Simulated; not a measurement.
**AlC₂ (doublet): inputs that go wrong at distance C1–Al2 = 2.634 Å**

2 inputs are run for AlC₂ (doublet) as typed; the log has to tell whether the result can be used and what must change.

The runs use an electronic-structure code, Gaussian basis; the settings change from run to run.

### Step 1. The geometry

The geometry derives from a PBE0/def2-TZVP stationary point (not a proven minimum). One bond is set to the value named and the two fragments are kept rigid.

3 atoms, charge 0, spin multiplicity 2.

Atoms are counted from 1 here; the program's logs count them from 0.

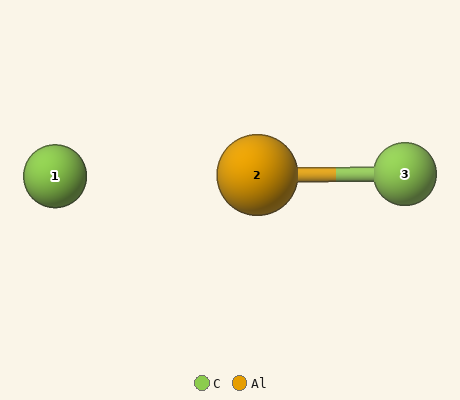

The structure; carbon green, aluminium amber; atoms are numbered from 1 in the order of the file.

### Step 2. Attempt 1

Input file in.yaml:

```yaml
crystal:
  periodic: [false, false, false]
  atoms:
    - {symbol: C, position_ang: [0.000000, 0.000000, 2.396017]}
    - {symbol: Al, position_ang: [0.000000, 0.000000, -0.237983]}
    - {symbol: C, position_ang: [0.000000, 0.000000, -2.158033]}
basis:
  gaussian: {orbitals: cc-pVDZ}
magnetization: {spin_polarized: false, initial_magnetization: 1}
correlation: {method: ccsd_t, frozen_orbitals: {C: 9}}
output: {forces: true}
```

Launch:

```console
> dft run in.yaml --threads 1 --pin off --events-out ev --progress --plain --max-ram 2393MiB
```

Standard output:

```text
Functional definition: HF
  name "HF"
  cite "Fock, Z. Phys. 61, 126 (1930) doi:10.1007/BF01340294"
  parent pbe
  exchange = exact_x
  correlation = 0
Error: "frozen_orbitals" has no count for Al
```

Run time: 0.06 s. Hardware: 1 thread of AMD EPYC 9R45, shared host.

What is wrong: The run was refused. The frozen-orbital counts are incomplete or too large. Cure: leave frozen_orbitals out, or give each element a count that its core has.

### Step 3. Attempt 2

Input file in.yaml:

```yaml
crystal:
  periodic: [false, false, false]
  atoms:
    - {symbol: C, position_ang: [0.000000, 0.000000, 2.396017]}
    - {symbol: Al, position_ang: [0.000000, 0.000000, -0.237983]}
    - {symbol: C, position_ang: [0.000000, 0.000000, -2.158033]}
basis:
  gaussian: {orbitals: 6-31G}
magnetization: {spin_polarized: false, initial_magnetization: 1}
correlation: {active_space: {ras: {orbitals: [5, 1, 18], electrons: 12, max_holes: 2, max_particles: 2}, fixed_orbitals: true}}
accuracy: high
```

The command is unchanged.

Standard output:

```text
Functional definition: HF
  name "HF"
  cite "Fock, Z. Phys. 61, 126 (1930) doi:10.1007/BF01340294"
  parent pbe
  exchange = exact_x
  correlation = 0
689 factors; integrals over basis functions are off by at most 3.7e-9 eV
mean field evaluation 1: about -8615.7624 eV, gradient 4.7e1 eV
mean field evaluation 2: about -8615.8155 eV, gradient 4.7e1 eV
mean field evaluation 4: about -8624.5694 eV, gradient 3.2e1 eV
mean field evaluation 8: about -8629.8874 eV, gradient 1.4e0 eV
mean field evaluation 16: about -8629.9380 eV, gradient 3.2e-7 eV
mean field evaluation 32: about -8629.8626 eV, gradient 3.8e-8 eV
mean field evaluation 64: about -8628.4220 eV, gradient 1.0e-7 eV
mean field evaluation 96: about -8629.4101 eV, gradient 6.1e-2 eV
mean field evaluation 128: about -8620.8022 eV, gradient 2.5e1 eV
mean field evaluation 160: about -8627.0515 eV, gradient 8.2e0 eV
mean field evaluation 192: about -8627.1853 eV, gradient 1.9e1 eV
mean field evaluation 224: about -8629.0642 eV, gradient 4.5e0 eV
mean field evaluation 256: about -8629.8625 eV, gradient 2.6e-2 eV
mean field evaluation 288: about -8626.8545 eV, gradient 1.4e1 eV
mean field evaluation 320: about -8628.1978 eV, gradient 1.1e-1 eV
mean field -8629.93804187 eV, -317.1443734565 hartree, gradient 5.1e-8 eV, S^2 0.750000; 17 other end points of the search recorded, 0 dependent functions left out
reference -8629.93804187 eV, -317.1443734565 hartree; 13, 12 occupied and 18, 19 virtual orbitals, 689 factors
Error: 12 electrons in 24 orbitals form no window around the highest filled level of the reference
```

It took 1.1 s on 1 thread of AMD EPYC 9R45, shared host.

What is wrong: The run stopped with an error. The electron count of the restricted space is wrong. Cure: count the correlated electrons again.

### Step 4. Summary

```tsv
attempt	level	ended	cause	time
1	CCSD(T) on ROHF/cc-pVDZ	refused	the frozen-orbital counts are incomplete or too large	0.06 s
2	CISD/6-31G	stopped by an error	the electron count of the restricted space is wrong	1.1 s
```

1 refused, 1 stopped by an error.
